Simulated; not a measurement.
# Electron bands of PbS by LDA and r²SCAN

PbS, cubic, space group Fm3̄m (No. 225), a = 5.846 Å. The same cell and path were run with LDA and r²SCAN. Each set has its zero at its own valence-band top.

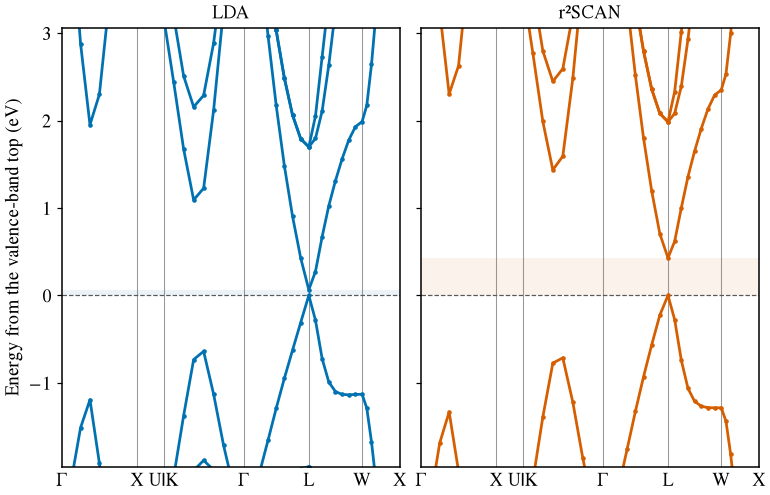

| functional | gap on the path (eV) | smallest vertical gap (eV) | valence top | conduction bottom |
| --- | --- | --- | --- | --- |
| LDA | 0.06 | 0.06 | L | L |
| r²SCAN | 0.43 | 0.43 | L | L |

r²SCAN gives the widest gap on this path, 0.43 eV, and LDA the narrowest, 0.06 eV: 0.37 eV apart. Both band edges stay at the same points. The run leaves out spin–orbit coupling, which for Pb splits and shifts bands noticeably.

Unless a measurement is named, the values are calculated.

Wall times of the underlying runs (PbS, 2 atoms, k-mesh 12×12×12), all on 2 threads of Arm Neoverse V2, shared host:

| run | level | cutoff | dense mesh | wall time |
| --- | --- | --- | --- | --- |
| cell relaxation | LDA | 420 eV | – | 30 s |
| SCF, dense-mesh levels and bands, from a saved state | LDA | 420 eV | 14×14×14 | 14 s |
| SCF | r2SCAN | 500 eV | – | 15 s |
| SCF, dense-mesh levels and bands, from a saved state | r2SCAN | 500 eV | 14×14×14 | 28 s |
